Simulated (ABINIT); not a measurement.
# RbH: electron bands

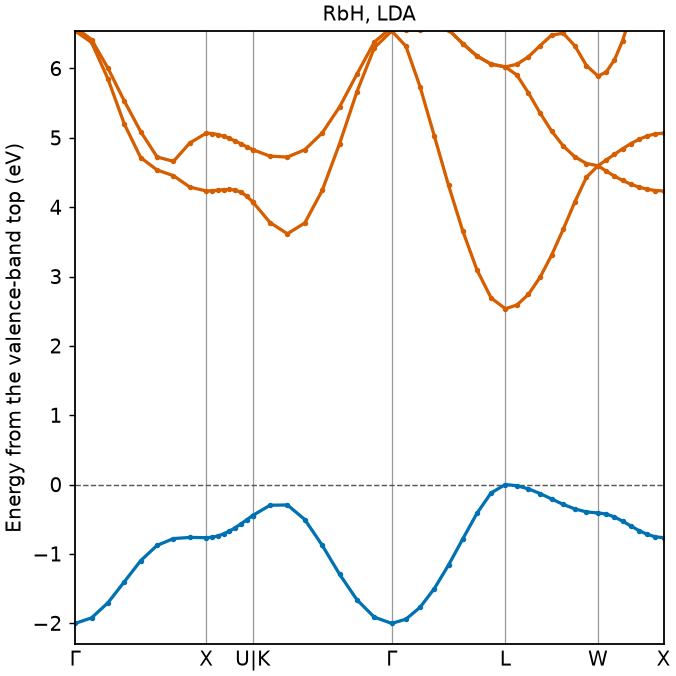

RbH (space group Fm3̄m, No. 225); a = 6.037 Å. The plot shows bands taken from an LDA calculation by ABINIT (a plane-wave cutoff of 844 eV). Dots are the computed points. Zero is the top of the valence band.

Both band edges lie at L on this path. The smallest gap on the path, 2.54 eV, is a vertical one to within 0.01 eV. The uppermost valence band stands alone and spans 2.0 eV. Gaps from LDA tend to fall short of measured ones, often by a third or more.

| point | highest filled (eV) | lowest empty (eV) | difference (eV) |
| --- | --- | --- | --- |
| Γ | −2.00 | 6.54 | 8.54 |
| X | −0.77 | 4.23 | 5.00 |
| U | −0.45 | 4.08 | 4.52 |
| K | −0.45 | 4.08 | 4.52 |
| L | 0.00 | 2.54 | 2.54 |
| W | −0.41 | 4.60 | 5.01 |

Some of these levels lie outside the frame of the plot.

Measured cost of this study's runs, whether or not they are used above (ABINIT, LDA, RbH, 2 atoms, cutoff 31 Ha), all on 1 thread of Intel Xeon Platinum 8259CL at 2.50GHz (Skylake/Cascade Lake), shared host:

| run | k-mesh | wall time |
| --- | --- | --- |
| SCF | 6×6×6 | 19 s |
| bands | – | 35 s |

Each time is that of one step. Some steps read the files of earlier runs, which need not all be listed here.
